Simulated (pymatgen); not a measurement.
# InMo₃Se₃: X-ray and neutron lines compared

InMo₃Se₃ (space group P6₃/m, No. 176), with a = 9.751 Å and c = 4.516 Å (computed by DFT). The two patterns below are simulations from the same structure, for X-rays of 0.6123 Å and neutrons of 1 Å (without magnetic scattering). The axis d doesn’t depend on the wavelength, so lines of the same planes stand at the same place.

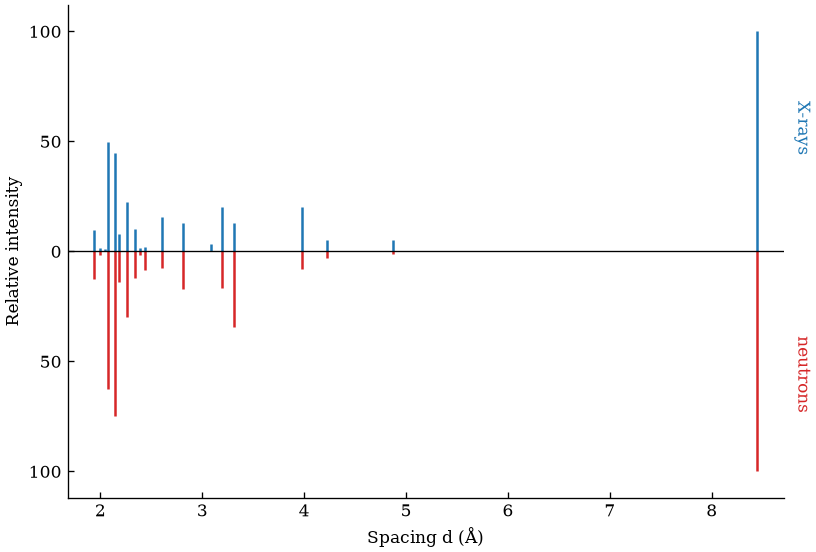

(100), at d = 8.444 Å, is the strongest line with both in the range shown. (221) goes from 45 % with X-rays to 75 % with neutrons. X-rays scatter from electrons, so In with 49 of them outweighs Se with 34, and the atoms' scattering falls off towards small d. Neutrons scatter from nuclei, without such a fall-off, and with scattering lengths that have nothing to do with the number of electrons: 4.1 fm for In, 6.7 fm for Mo and 8.0 fm for Se. Both patterns are scaled to their strongest line in the range shown; lines under about 1 % are missing.

What the underlying runs cost (pymatgen, InMo3Se3), all on 1 thread of Arm Neoverse V1, shared host:

| run | wall time |
| --- | --- |
| X-ray powder pattern | 1.4 s |
| neutron powder pattern | 1.4 s |
